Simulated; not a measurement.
# Single-point calculation of In$_{8}$Ga$_{15}$N$_{24}$ (charge −2) (part 1 of 3)

System: In$_{8}$Ga$_{15}$N$_{24}$ (defect cell, 47 atoms in the cell, total charge −2).
Method: DFT PBE, scalar-relativistic, plane waves, PAW, spin-polarised.

The structure derives from a Materials Project entry.

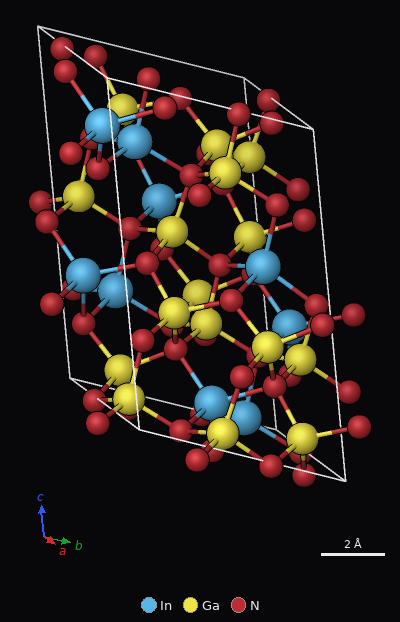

**Figure 1.** The structure as given in the input (ball-and-stick view of the cell of the calculation, seen slightly off an axis; bonded neighbours outside the cell are drawn too). An atom can appear more than once, as a periodic image.

### The input
```yaml
crystal:
  lattice:
    - [5.004341, 2.886521, 5.390303]
    - [5.004341, -2.886521, -5.390303]
    - [-5.004341, 8.659562, -5.390303]
  atoms:
    - { symbol: In, position: [0.838709725, 0.0069655178, 0.8418537711] }
    - { symbol: In, position: [0.0757781834, 0.4990568113, 0.5874365668] }
    - { symbol: In, position: [0.3403398649, 0.0035829918, 0.3426760982] }
    - { symbol: In, position: [0.5857784584, 0.5046957437, 0.0890962641] }
    - { symbol: In, position: [0.5380702914, 0.2570673575, 0.7880656568] }
    - { symbol: In, position: [0.0373014123, 0.2541130318, 0.2906873692] }
    - { symbol: In, position: [0.7815217816, 0.75888604, 0.5428126024] }
    - { symbol: In, position: [0.2837052379, 0.754541704, 0.0394143604] }
    - { symbol: Ga, position: [0.4988745862, 0.6750382409, 0.8336980608] }
    - { symbol: Ga, position: [0.2517518006, 0.1728360704, 0.0847494922] }
    - { symbol: Ga, position: [-0.0007245825, 0.67548531, 0.3340368658] }
    - { symbol: Ga, position: [0.161960194, 0.3308560045, 0.835792124] }
    - { symbol: Ga, position: [0.4027124577, 0.8269547947, 0.5818267878] }
    - { symbol: Ga, position: [0.6625382809, 0.3356463183, 0.3322010812] }
    - { symbol: Ga, position: [0.9103350811, 0.8343874882, 0.0842980759] }
    - { symbol: Ga, position: [0.8693277396, 0.5860561294, 0.7969446054] }
    - { symbol: Ga, position: [0.1251094247, 0.0861319077, 0.5471351317] }
    - { symbol: Ga, position: [0.3707894869, 0.5827857949, 0.2943112395] }
    - { symbol: Ga, position: [0.621427066, 0.0841370192, 0.0440118919] }
    - { symbol: Ga, position: [0.2116956538, 0.9236087357, 0.794561774] }
    - { symbol: Ga, position: [0.4604624903, 0.4271174594, 0.5463733623] }
    - { symbol: Ga, position: [0.7093114328, 0.9246712371, 0.2919332993] }
    - { symbol: Ga, position: [0.9625960452, 0.4246405035, 0.0460365318] }
    - { symbol: "N", position: [0.3471121008, -6.6405e-05, 0.9866138032] }
    - { symbol: "N", position: [0.857269282, -0.0197239885, 0.4756605385], spin: 0.46 }
    - { symbol: "N", position: [0.5960671985, 0.502876645, 0.7371888789] }
    - { symbol: "N", position: [0.0964620137, 0.5007530638, 0.2379094436] }
    - { symbol: "N", position: [0.986062431, 0.6412544136, 0.9885769514] }
    - { symbol: "N", position: [0.238875202, 0.1411411177, 0.7381746263] }
    - { symbol: "N", position: [0.4838317171, 0.6406007591, 0.4858987977] }
    - { symbol: "N", position: [0.737682086, 0.1419792473, 0.2359279443] }
    - { symbol: "N", position: [0.9785401808, 0.4126699172, 0.7233342103], spin: 0.44 }
    - { symbol: "N", position: [0.7081837803, 0.8903638192, 0.9589772069] }
    - { symbol: "N", position: [0.4579617175, 0.3908945671, 0.2070211734] }
    - { symbol: "N", position: [0.2081518512, 0.8902855359, 0.4581160639] }
    - { symbol: "N", position: [0.0702185004, 0.2508120094, 0.9609060633] }
    - { symbol: "N", position: [0.3129349326, 0.7459573268, 0.7076459625], spin: 0.07 }
    - { symbol: "N", position: [0.5485098037, 0.2600361613, 0.4448378535], spin: 0.44 }
    - { symbol: "N", position: [0.8171465377, 0.7498615446, 0.2070081066], spin: 0.05 }
    - { symbol: "N", position: [0.6954766958, 0.3031607502, 0.9964673359] }
    - { symbol: "N", position: [0.1942316268, 0.3040104142, 0.4983522242] }
    - { symbol: "N", position: [0.9450157628, 0.8041165195, 0.748439482] }
    - { symbol: "N", position: [0.4442144867, 0.8012034079, 0.2456688037] }
    - { symbol: "N", position: [0.6147327442, 0.0375584669, 0.6909726906], spin: 0.44 }
    - { symbol: "N", position: [0.3787515648, 0.5529227409, 0.9310164794], spin: 0.05 }
    - { symbol: "N", position: [0.1299333544, 0.0511779403, 0.1814016295] }
    - { symbol: "N", position: [0.8763490627, 0.5554832577, 0.4306758154] }
magnetization:
  spin_polarized: true
total_charge: -2
basis:
  ecutwfc: 420
  fft_grid_basis: typed
kpoints:
  mp_grid: { grid: [2, 2, 2] }
hamiltonian:
  xc: pbe
  pseudopotentials: { kind: paw }
scf:
  occupations: { method: gaussian, width: 0.05 }
output:
  forces: true
  stress: false
  eigenvalues: true
  bader: true
  write_density: true
  volumetric_format: npy
  populations: true
```

Hardware: 8 threads of Arm Neoverse V2, 24 GiB of memory available, shared host.

Launched with:
```bash
dft run input.yaml --threads 8 --pin off --max-ram 16384MiB --backend cpu --events-out ev --progress --plain --runs-dir out
```

### Log
```
Engine: dft, aarch64-unknown-linux-gnu
Pseudopotentials: kind: paw
Pseudopotential: In, paw, valence charge 13, recommended cutoff 420 eV (normal), In.paw
Pseudopotential: Ga, paw, valence charge 13, recommended cutoff 420 eV (normal), Ga.paw
Pseudopotential: N, paw, valence charge 5, recommended cutoff 420 eV (normal), N.paw
Functional definition: PBE
  parameter kappa = 0.804
  parameter beta = 0.06672455060314922
  exchange = pbe_x(kappa = kappa, mu = beta*pi^2/3)
  correlation = pbe_c(beta = beta)
Crystal: 47 atoms, lattice volume = 622.909 Å³
Basis set: ecut = 420 eV, 12117 PW (Γ), exchange–correlation on 108×108×160 points (8 copies of the dense FFT grid, shifted against one another)
Bands: 259, of which v1, the nominal top of the filled ones, is band 211 counted from 1 (210 counted from 0)
Symmetry: 1 space group operations
Space group: P1 (ITA 1), of the structure as read, at distance tolerance 8.5e-5 Å
Magnetic group: BNS 1.1 (UNI 1), of the structure as read, at distance tolerance 8.5e-5 Å
k-points: 8
Non-local potential: In, projectors of the file, l = 0: 2, l = 1: 2, l = 2: 2, l = 3: 2
Non-local potential: Ga, projectors of the file, l = 0: 2, l = 1: 2, l = 2: 3, l = 3: 1
Non-local potential: N, projectors of the file, l = 0: 2, l = 1: 2, l = 2: 1
PAW form: soft (Blöchl's): semilocal exchange-correlation on the pseudo side does not see the compensation charge
PAW one-centre angular grid: In, 590 points (default); XC on 64 Gauss nodes
PAW one-centre angular grid: Ga, 590 points (default); XC on 64 Gauss nodes
PAW one-centre angular grid: N, 110 points (default); XC on 64 Gauss nodes
Initial density: superposition of atomic densities (chi_scale 0.1, normalization cell, long waves kept (reshape's long-wave potential 0.15 eV rms))
Starting moments: Σ|m| = 1.95 μB on 7 of 47 sites
Initial wavefunctions: pseudopotential atomic-orbital guess
Functional: x = pbe(κ = 0.804, μ = 0.2195149727645171), c = pbe(β = 0.06672455060314922)
SCF iter   1: F=—  HF=-110741.950352 eV  |F-HF|=—  |Δ(HF+E_count)|=         —  Δρ=4.23e-2 (↑4.03e-2 ↓4.23e-2)  dr2=5.09e1  dr2_m=1.31e-1  M=1.000 μB ∫|m|=1.316 μB  β_m=0.30  ethr=3.10e-3  ⟨swp⟩=5.9  Hψ=14155  notcnv=0  defer=23
preconditioner: auto → Kerker (q_TF=auto, 2.556 Å⁻¹)  [metal: Δε(μ)=0.022 eV  Ē_g=15.636 eV  σ=0.050 eV  W_gap=0.25  n_scr=176 (ndim 8)  ℏωp=30.5 eV  f_vac=0.006  D(μ)=10.81/eV (n_scr^D=64)]
spin=Collinear: Kerker preconditioning applied to the charge; magnetization (m = ρ↑ − ρ↓) channel mixes plain (no charge-response kernel on spin).
SCF iter   2: F=—  HF=-110733.609915 eV  |F-HF|=—  |Δ(HF+E_count)|=    8.34e0  Δρ=2.59e-2 (↑2.49e-2 ↓2.59e-2)  dr2=1.82e1  dr2_m=6.74e-2  M=1.000 μB ∫|m|=1.276 μB  β_m=0.30  ethr=3.10e-3  ⟨swp⟩=2.0  Hψ=5717  notcnv=0  defer=682
SCF iter   3: F=—  HF=-110730.017304 eV  |F-HF|=—  |Δ(HF+E_count)|=    3.59e0  Δρ=1.32e-2 (↑1.32e-2 ↓1.28e-2)  dr2=2.39e0  dr2_m=3.96e-2  M=1.000 μB ∫|m|=1.258 μB  β_m=0.30  ethr=3.10e-3  ⟨swp⟩=2.4  Hψ=6915  notcnv=0  defer=682
SCF iter   4: F=—  HF=-110729.771229 eV  |F-HF|=—  |Δ(HF+E_count)|=   2.46e-1  Δρ=3.77e-3 (↑3.65e-3 ↓3.77e-3)  dr2=2.70e-1  dr2_m=2.36e-2  M=1.000 μB ∫|m|=1.240 μB  β_m=0.30  ethr=5.68e-4  ⟨swp⟩=2.1  Hψ=4858  notcnv=0  defer=683
SCF iter   5: F=—  HF=-110729.803680 eV  |F-HF|=—  |Δ(HF+E_count)|=   3.25e-2  Δρ=2.84e-3 (↑2.70e-3 ↓2.84e-3)  dr2=1.21e-1  dr2_m=1.34e-2  M=1.000 μB ∫|m|=1.226 μB  β_m=0.30  ethr=6.41e-5  ⟨swp⟩=2.0  Hψ=3530  notcnv=0  defer=683
SCF iter   6: F=—  HF=-110729.834260 eV  |F-HF|=—  |Δ(HF+E_count)|=   3.06e-2  Δρ=2.20e-3 (↑2.10e-3 ↓2.20e-3)  dr2=7.45e-2  dr2_m=7.66e-3  M=1.000 μB ∫|m|=1.214 μB  β_m=0.30  ethr=2.88e-5  ⟨swp⟩=1.5  Hψ=3479  notcnv=0  defer=683
SCF iter   7: F=—  HF=-110729.868907 eV  |F-HF|=—  |Δ(HF+E_count)|=   3.46e-2  Δρ=1.04e-3 (↑1.00e-3 ↓1.04e-3)  dr2=1.37e-2  dr2_m=4.33e-3  M=1.000 μB ∫|m|=1.205 μB  β_m=0.30  ethr=1.77e-5  ⟨swp⟩=3.0  Hψ=6921  notcnv=0  defer=683
Mixer restart at iter 7: flushing history
spin-set hold released at iteration 7 (site moments contracting): the magnetisation degrees of freedom join the quasi-Newton model from the next iteration; the mixer history was flushed
SCF iter   8: F=—  HF=-110729.870562 eV  |F-HF|=—  |Δ(HF+E_count)|=   1.66e-3  Δρ=8.23e-4 (↑7.68e-4 ↓8.23e-4)  dr2=1.00e-2  dr2_m=2.73e-3  M=1.000 μB ∫|m|=1.199 μB  β_m=0.54  ethr=3.25e-6  ⟨swp⟩=3.0  Hψ=6577  notcnv=0  defer=683
SCF iter   9: F=—  HF=-110729.874006 eV  |F-HF|=—  |Δ(HF+E_count)|=   3.44e-3  Δρ=5.02e-4 (↑4.26e-4 ↓5.02e-4)  dr2=6.80e-3  dr2_m=6.98e-4  M=1.000 μB ∫|m|=1.187 μB  β_m=0.70  ethr=2.38e-6  ⟨swp⟩=2.0  Hψ=6511  notcnv=0  defer=683
SCF iter  10: F=—  HF=-110729.875455 eV  |F-HF|=—  |Δ(HF+E_count)|=   1.45e-3  Δρ=5.69e-4 (↑1.74e-4 ↓5.69e-4)  dr2=7.05e-3  dr2_m=3.35e-4  M=1.000 μB ∫|m|=1.176 μB  β_m=0.59  ethr=1.61e-6  ⟨swp⟩=2.0  Hψ=6507  notcnv=0  defer=683
SCF iter  11: F=—  HF=-110729.875163 eV  |F-HF|=—  |Δ(HF+E_count)|=   2.92e-4  Δρ=2.69e-4 (↑1.07e-4 ↓2.69e-4)  dr2=2.78e-3  dr2_m=8.48e-5  M=1.000 μB ∫|m|=1.174 μB  β_m=0.60  ethr=1.61e-6  ⟨swp⟩=2.0  Hψ=5074  notcnv=0  defer=683
SCF iter  12: F=—  HF=-110729.875024 eV  |F-HF|=—  |Δ(HF+E_count)|=   1.39e-4  Δρ=1.74e-4 (↑9.65e-5 ↓1.74e-4)  dr2=1.20e-3  dr2_m=5.34e-5  M=1.000 μB ∫|m|=1.172 μB  β_m=0.64  ethr=6.59e-7  ⟨swp⟩=2.0  Hψ=3827  notcnv=0  defer=683
SCF iter  13: F=—  HF=-110729.874905 eV  |F-HF|=—  |Δ(HF+E_count)|=   1.19e-4  Δρ=1.19e-4 (↑5.02e-5 ↓1.19e-4)  dr2=3.83e-4  dr2_m=2.44e-5  M=1.000 μB ∫|m|=1.173 μB  β_m=0.72  ethr=2.84e-7  ⟨swp⟩=2.2  Hψ=4577  notcnv=0  defer=683
SCF iter  14: F=—  HF=-110729.874885 eV  |F-HF|=—  |Δ(HF+E_count)|=   2.00e-5  Δρ=1.36e-4 (↑4.11e-5 ↓1.36e-4)  dr2=3.18e-4  dr2_m=2.29e-5  M=1.000 μB ∫|m|=1.174 μB  β_m=0.66  ethr=9.09e-8  ⟨swp⟩=2.0  Hψ=5541  notcnv=0  defer=683
SCF iter  15: F=—  HF=-110729.874872 eV  |F-HF|=—  |Δ(HF+E_count)|=   1.29e-5  Δρ=5.73e-5 (↑2.21e-5 ↓5.73e-5)  dr2=9.33e-5  dr2_m=4.42e-6  M=1.000 μB ∫|m|=1.175 μB  β_m=0.69  ethr=7.56e-8  ⟨swp⟩=2.0  Hψ=5506  notcnv=0  defer=683
SCF iter  16: F=—  HF=-110729.874959 eV  |F-HF|=—  |Δ(HF+E_count)|=   8.73e-5  Δρ=1.74e-5 (↑1.20e-5 ↓1.74e-5)  dr2=1.52e-5  dr2_m=3.86e-7  M=1.000 μB ∫|m|=1.176 μB  β_m=0.81  ethr=2.22e-8  ⟨swp⟩=2.0  Hψ=5609  notcnv=0  defer=683
SCF iter  17: F=—  HF=-110729.874959 eV  |F-HF|=—  |Δ(HF+E_count)|=   8.50e-8  Δρ=2.03e-5 (↑9.40e-6 ↓2.03e-5)  dr2=6.30e-6  dr2_m=6.70e-7  M=1.000 μB ∫|m|=1.176 μB  β_m=0.88  ethr=3.61e-9  ⟨swp⟩=2.0  Hψ=4475  notcnv=0  defer=683
SCF iter  18: F=—  HF=-110729.874960 eV  |F-HF|=—  |Δ(HF+E_count)|=   9.29e-8  Δρ=1.65e-5 (↑4.91e-6 ↓1.65e-5)  dr2=3.70e-6  dr2_m=4.11e-7  M=1.000 μB ∫|m|=1.176 μB  β_m=0.93  ethr=1.50e-9  ⟨swp⟩=2.0  Hψ=6480  notcnv=0  defer=683
SCF iter  19: F=—  HF=-110729.874959 eV  |F-HF|=—  |Δ(HF+E_count)|=   2.19e-7  Δρ=4.51e-6 (↑3.33e-6 ↓4.51e-6)  dr2=4.56e-7  dr2_m=2.22e-8  M=1.000 μB ∫|m|=1.176 μB  β_m=0.93  ethr=8.78e-10  ⟨swp⟩=2.0  Hψ=6477  notcnv=0  defer=683
SCF iter  20: F=—  HF=-110729.874959 eV  |F-HF|=—  |Δ(HF+E_count)|=   1.15e-8  Δρ=6.61e-6 (↑1.63e-6 ↓6.61e-6)  dr2=7.64e-7  dr2_m=4.69e-8  M=1.000 μB ∫|m|=1.176 μB  β_m=0.80  ethr=1.08e-10  ⟨swp⟩=2.0  Hψ=6809  notcnv=0  defer=683
SCF iter  21: F=—  HF=-110729.874959 eV  |F-HF|=—  |Δ(HF+E_count)|=   1.30e-9  Δρ=7.47e-6 (↑1.73e-6 ↓7.47e-6)  dr2=6.94e-7  dr2_m=6.31e-8  M=1.000 μB ∫|m|=1.176 μB  β_m=0.58  ethr=1.08e-10  ⟨swp⟩=2.0  Hψ=6513  notcnv=0  defer=683
SCF iter  22: F=—  HF=-110729.874959 eV  |F-HF|=—  |Δ(HF+E_count)|=   3.42e-8  Δρ=4.08e-6 (↑8.93e-7 ↓4.08e-6)  dr2=2.16e-7  dr2_m=2.00e-8  M=1.000 μB ∫|m|=1.176 μB  β_m=0.79  ethr=1.08e-10  ⟨swp⟩=1.9  Hψ=3558  notcnv=0  defer=683
SCF iter  23: F=—  HF=-110729.874959 eV  |F-HF|=—  |Δ(HF+E_count)|=   1.19e-8  Δρ=1.83e-6 (↑4.96e-7 ↓1.83e-6)  dr2=5.37e-8  dr2_m=3.72e-9  M=1.000 μB ∫|m|=1.176 μB  β_m=0.72  ethr=2.38e-11  ⟨swp⟩=11.8  Hψ=18969  notcnv=0
SCF iter  24: F=—  HF=-110729.874959 eV  |F-HF|=—  |Δ(HF+E_count)|=   3.83e-9  Δρ=7.28e-7 (↑2.91e-7 ↓7.28e-7)  dr2=1.64e-8  dr2_m=5.83e-10  M=1.000 μB ∫|m|=1.176 μB  β_m=0.70  ethr=1.28e-11  ⟨swp⟩=3.0  Hψ=10304  notcnv=0
SCF iter  25: F=-110729.874959 eV  HF=-110729.874959 eV  |F-HF|=9.20e-9  |Δ(HF+E_count)|=  6.84e-10  Δρ=7.26e-7 (↑2.77e-7 ↓7.26e-7)  dr2=1.18e-8  dr2_m=5.11e-10  M=1.000 μB ∫|m|=1.176 μB  ethr=3.90e-12  ⟨swp⟩=2.6  Hψ=7597  notcnv=0
SCF 1 converged in 25 iterations: F = -110729.874959 eV  dr2 = 1.18e-8
  greatest PAW one-centre occupation: 0.996 electrons in one spin orbital (limit 2), on the Ga atom at site 11 (counted from 0), in its partial waves of l = 2
```

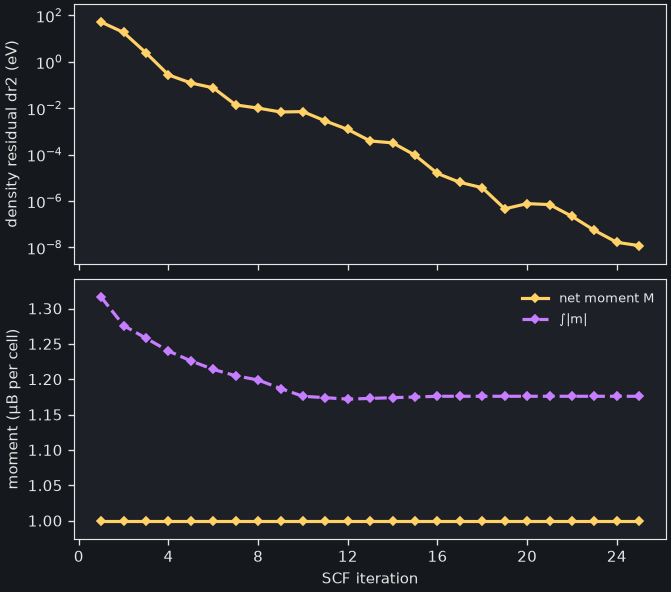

**Figure 2.** Convergence of the self-consistent field: density residual dr2 and magnetic moment against the SCF iteration. The residual falls almost steadily, with no more than small rises. The net moment stays at 1.0 μB per cell.

```
SCF converged after 25 iterations
Magnetization: 1.0004 μB (211.0002 up, 209.9998 down)
Absolute magnetization: 1.1766 μB (∫|ρ↑−ρ↓|, with the PAW one-centre terms)
Spin contamination: 0.0101 ħ² per cell (⟨S²⟩ above its minimum at these occupations)
```

The run behind this (47 atoms in its input) took 2 min of wall time on 8 threads of Arm Neoverse V2. The machine was shared, and the program was a development build.
